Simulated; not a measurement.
## Single-point calculation, with input and output: CH₇GaOSi

The run: single-point calculation of CH₇GaOSi. Method and program: RKS r2SCAN0-D4/def2-TZVPP.

The geometry is a transition state. The geometry comes from this level: PBE0-D4/def2-TZVP.

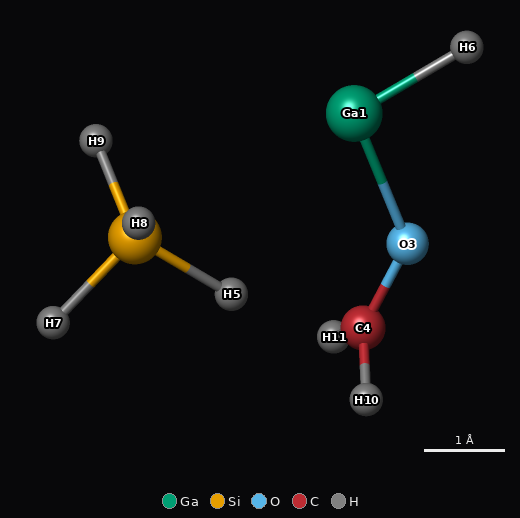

*The structure (ball-and-stick view, seen at a tilt; atoms are numbered from 1 in the order of the input). Sticks mark near contacts.*

**Input**
```yaml
crystal:
  periodic: [false, false, false]
  atoms:
    - {symbol: Ga, position_ang: [-1.249714, -0.086901, 1.592574]}
    - {symbol: Si, position_ang: [1.665110, -0.198027, 0.400304]}
    - {symbol: O, position_ang: [-1.761094, 0.195839, -0.315126]}
    - {symbol: C, position_ang: [-1.096958, 0.267714, -1.364846]}
    - {symbol: H, position_ang: [0.520325, 0.029756, -0.600201]}
    - {symbol: H, position_ang: [-2.749810, -0.034591, 2.238444]}
    - {symbol: H, position_ang: [2.799812, -0.176956, -0.578916]}
    - {symbol: H, position_ang: [1.927552, 0.906356, 1.353090]}
    - {symbol: H, position_ang: [1.709010, -1.530560, 1.047437]}
    - {symbol: H, position_ang: [-0.800165, 1.240330, -1.771086]}
    - {symbol: H, position_ang: [-0.964168, -0.613059, -2.001774]}
basis:
  gaussian: {orbitals: def2-TZVPP}
hamiltonian: {xc: {name: r2SCAN0}, dispersion: d4}
```

Machine: 8 threads of Arm Neoverse V1, 23 GiB of memory available, shared host.

Launch command:
```bash
dft run in.yaml --threads 8 --pin off --events-out ev --progress --plain --max-ram 19148MiB
```

**Log**
```
Functional definition: r2SCAN0
  name "r2SCAN0"
  cite "Bursch, Neugebauer, Ehlert & Grimme, J. Chem. Phys. 156, 134105 (2022) doi:10.1063/5.0086040"
  cite "Furness, Kaplan, Ning, Perdew & Sun, J. Phys. Chem. Lett. 11, 8208 (2020) doi:10.1021/acs.jpclett.0c02405"
  cite "Furness, Kaplan, Ning, Perdew & Sun, J. Phys. Chem. Lett. 11, 9248 (2020) doi:10.1021/acs.jpclett.0c03077"
  parent r2scan
  parameter a = 0.25
  parameter k0 = 0.174
  parameter k1 = 0.065
  parameter a1 = 4.9479
  exchange = (1 - a)*r2scan_x(k0 = k0, k1 = k1, a1 = a1) + a*exact_x
  correlation = r2scan_c
1448 factors; their error is unknown
mean field evaluation 1: about -63438.1864 eV, gradient 6.3e1 eV
mean field evaluation 2: about -63363.6585 eV, gradient 1.7e2 eV
mean field evaluation 4: about -63447.6254 eV, gradient 2.2e1 eV
mean field evaluation 8: about -63448.5856 eV, gradient 1.3e-1 eV
mean field evaluation 16: about -63448.7904 eV, gradient 4.9e-4 eV
mean field -63448.79041843 eV, -2331.7000407425 hartree, gradient 6.6e-5 eV, S^2 0.000000; 0 other end points of the search recorded, 0 dependent functions left out
reference -63448.79043043 eV, -2331.7000411836 hartree; 33, 33 occupied and 217, 217 virtual orbitals, 1448 factors
Total energy: -63448.85856672 eV, -2331.7025451459 hartree
```

**Key numbers**

| quantity | value |
| --- | --- |
| outcome | converged |
| total energy | −63448.8586 eV |
| mean-field energy | −63448.7904 eV |
| dispersion energy | −0.0681 eV |
| SCF solution under orbital rotations | stable |
| wall time | 3.1 s (CPU time 21 s) |
| peak memory | 0.58 GiB |
